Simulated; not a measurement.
# C (Fd-3m, 2 atoms in the cell): phonons and vibrational spectra

Aim: the vibrations of C (Fd-3m, 2 atoms in the cell), their spectra, and whether the structure is stable.

Program: an electronic-structure code. Level of theory: DFT PBE, scalar-relativistic, plane waves, PAW. Results are calculated unless marked as measured.

The experiments to compare with:

“Superconductivity in diamond” (2004, arxiv:cond-mat/0404156) quotes from earlier work for C, cubic diamond (undoped diamond, literature reference value): lattice constant a (cubic lattice parameter, undoped diamond) 3.5664 Å [Literature comparison value quoted in a figure caption; measurement temperature and …].

For C, diamond cubic (homoepitaxial MPCVD diamond grown without added nitrogen gas, 300 K), “A Diamond Temperature Sensor Based on the Energy Level Shift of Nitrogen-Vacancy Color Centers” (2019, pmc:6915693) gives, by confocal micro-Raman, 532 nm: Raman mode (first-order Raman line of diamond (zone-centre optical phonon)) 1332.6 cm⁻¹ [epitaxial CVD layer on HPHT type Ib diamond substrate; measurement temperature not stated …].

Report form: the programs' logs are mostly left out.

## Step 1: The starting structure

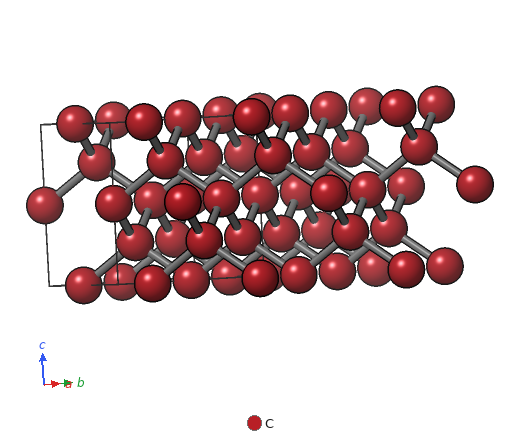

Start, viewed from a free direction; carbon red. 2×2×1 cells are drawn. This picture shows the conventional cell, with its axes. Some periodic images of atoms are drawn too.

## Step 2: Bringing the structure to rest

The cell and atoms are relaxed, since residual forces and stress would shift the frequencies.

Contents of input.yaml:

```yaml
crystal:
  lattice:
    - [0.0, 1.78337, 1.78337]
    - [1.78337, 0.0, 1.78337]
    - [1.78337, 1.78337, 0.0]
  atoms:
    - { symbol: C, position: [0.0, 0.0, 0.0] }
    - { symbol: C, position: [0.25, 0.25, 0.25] }
kpoints:
  mp_grid: { grid: [10, 10, 10] }
hamiltonian:
  xc: pbe
scf:
  occupations: { method: gaussian, width: 0.02 }
output:
  forces: true
  stress: true
  eigenvalues: true
relax:
  adjacent_minimum: "off"
  f_tol: 0.005
  max_steps: 80
  cell: { stress_tol: 0.05 }
```

Run with:

```sh
dft run input.yaml --threads 4 --pin off --max-ram 7168MiB --backend cpu --events-out ev --progress --plain --runs-dir out
```

Wall time 0.43 s (4 threads of AMD EPYC 9R45, shared host); peak memory 0.33 GiB; 1.1 s of CPU time.

The steps of the relaxation:

```tsv
step	energy less that of the first step (eV)	largest force component (eV/Å)	pressure (GPa)	volume (Å³)
1	0.0000	0.0000	1.76	11.34
2	0.0000	0.0000	0.68	11.37
3	0.0000	0.0000	0.00	11.39
4*	-0.0003	0.0000	0.04	11.39
```

Relaxation steps marked * repeat the geometry before them on a plane-wave basis chosen anew for their cell, so energy and pressure can jump there.

The run keeps the 48 symmetry operations that it works with, so distortions that break them were not tested.

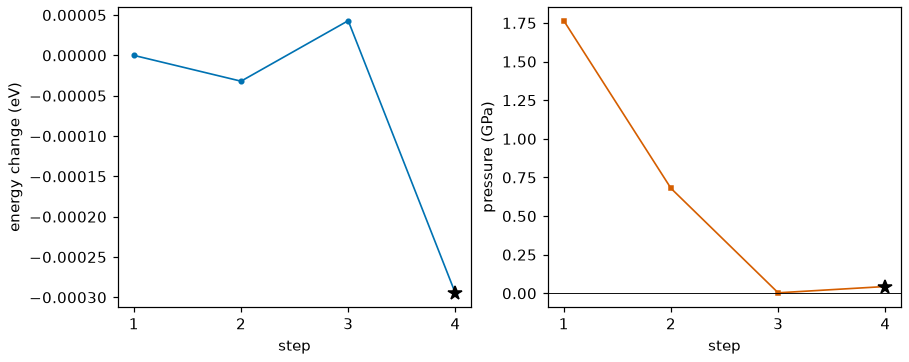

Energy and pressure along the relaxation. Stars mark steps on a basis chosen anew.

```tsv
conventional cell, symmetrised	before	after	change
a (Å)	3.567	3.571	+0.1 %
b (Å)	3.567	3.571	+0.1 %
c (Å)	3.567	3.571	+0.1 %
volume (Å³/atom)	5.67	5.69	+0.4 %
```

Final coordinates:

```xyz
2
Lattice="0.0000 1.7857 1.7857 1.7857 0.0000 1.7857 1.7857 1.7857 0.0000" Properties=species:S:1:pos:R:3 pbc="T T T"
C     0.0000    0.0000    0.0000
C     0.8929    0.8929    0.8929
```

Numbers from this step:

| Property | Result |
| --- | --- |
| pressure | 0.04397 GPa |
| gap on the k-mesh | 4.169 eV |
| volume per atom | 5.694 Å³ |
| direct gap on mesh | 5.583 eV |

In this step the volume went from 5.67 to 5.69 Å³/atom.

## Step 3: Tight relaxation

Phonons need a cell at rest on their own settings, so the relaxation is repeated with tight tolerances on forces and stress on the k mesh and occupations of the first response run.

input.yaml, the sections that differ from step 2:

```yaml
crystal:
  lattice:
    - [0.0, 1.785713277, 1.785713277]
    - [1.785713277, 0.0, 1.785713277]
    - [1.785713277, 1.785713277, 0.0]
  atoms:
    - { symbol: C, position: [0.0, 0.0, 0.0] }
    - { symbol: C, position: [0.25, 0.25, 0.25] }
scf:
  occupations: { method: fixed }
relax:
  adjacent_minimum: "off"
  f_tol: 0.001
  max_steps: 60
  cell: { stress_tol: 0.01 }
# kpoints, hamiltonian, output: as in step 2
```

Wall time 0.36 s (4 threads); peak memory 0.3 GiB; 0.92 s of CPU time.

Little changed from the start: no atom moved by 0.005 Å and no cell edge by 0.1 %.

This step gave:

```yaml
pressure: 9.40e-6 GPa
volume_per_atom: 5.695 Å³
```

The forces vanish by symmetry and the pressure is 0.000 GPa, within the tolerances set. The cell now holds 5.69 Å³/atom.

## Step 4: Zone-centre response

The zone centre is the only wavevector solved here; it holds the modes that light can see, as far as symmetry allows. No field response is asked.

input.yaml, the sections that differ from step 3:

```yaml
crystal:
  lattice:
    - [0.0, 1.7857733055, 1.7857733055]
    - [1.7857733055, 0.0, 1.7857733055]
    - [1.7857733055, 1.7857733055, 0.0]
  atoms:
    - { symbol: C, position: [0.0, 0.0, 0.0] }
    - { symbol: C, position: [0.25, 0.25, 0.25] }
output:
  eigenvalues: true
phonons:
  method: dfpt
# kpoints, hamiltonian, scf: as in step 3
# relax: removed
```

Run time: 0.42 s. Hardware: 4 threads; peak memory 0.34 GiB; 1.1 s of CPU time.

Numbers from this step:

| Quantity | Value |
| --- | --- |
| sum-rule residual before enforcement | 2.60e-4 eV/Å² |
| point group | m-3m |
| highest optical mode at the zone centre (no LO-TO term) | 1290 cm⁻¹ |
| lowest optical zone-centre mode | 1290 cm⁻¹ |

Patterns of degenerate modes are one choice out of their space. Modes at Γ:

```tsv
mode	frequency (cm⁻¹)	symmetry
1	0.0	acoustic
2	0.0	acoustic
3	0.0	acoustic
4	1290.0	T2g
5	1290.0	T2g
6	1290.0	T2g
```

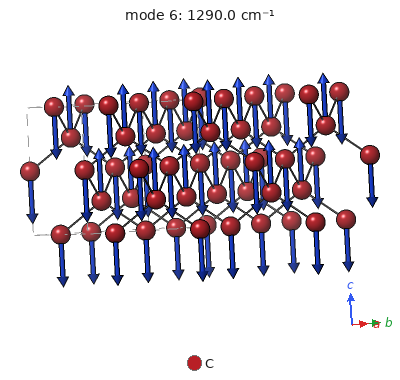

Displacement patterns of mode 6 at Γ; arrows are exaggerated. 2×2×1 conventional cells are drawn. Some periodic images of atoms are drawn too.

Before it was imposed, the acoustic sum rule was missed by 2.6e-4 eV/Å². Small misses are needed for a sound result but don't prove that mesh and cutoff are converged. The lowest optical mode is real, 1290 cm⁻¹.

## Step 5: Summary of results

```json
{"space group after relaxation (within 0.01 Å)": "Fd-3m", "volume per atom": "5.69 Å³", "gap on the k-mesh": "4.17 eV", "highest optical mode at the zone centre (no LO-TO term)": "1290 cm⁻¹", "lowest optical zone-centre mode": "1290 cm⁻¹", "imaginary modes at Γ (the only wavevector solved)": "none"}
```

**Reading.** The structure is stable against zone-centre distortions, since no mode there is imaginary; other wavevectors were not solved, so zone-boundary instabilities are untested. The optical modes at Γ form one degenerate level at 1290 cm⁻¹. No dispersion was computed. These are harmonic frequencies at zero temperature: anharmonic shifts, linewidths and thermal expansion are left out.

Calculation against experiment:

```
                                      quantity  measured        PBE, PAW
                        lattice constant a (Å)    3.5664  3.572 (+0.1 %)
Raman mode, first-order Raman line of … (cm⁻¹)    1332.6   1290 (-3.2 %)
```

Measured values from arxiv:cond-mat/0404156 (2004) and pmc:6915693 (2019).

How well it matches: The lattice constant a is off by +0.1 %: good agreement. The Raman mode is off by -3.2 %: fair agreement. The grades are ours: good and fair within 0.7 and 1.5 % for the lattice constant a and 3 and 7 % for the Raman mode. 1 further measured lines are left out: they lack a usable label, or no computed mode of their label or degeneracy could be paired (by label, or within 15 % without labels). Zero-point motion and thermal expansion (measured at up to 300 K) are not in the computed lattice constants and Raman mode.

[Logs are printed without paths, hosts, clocks, repeated set-up lines and the standing remarks that a program may print on its own settings, such as how far it seeks lower states.]

[Hosts, paths, dates, database ids (printed as entryN), source tags and the programs' standing remarks are cut or masked in the printed files.]
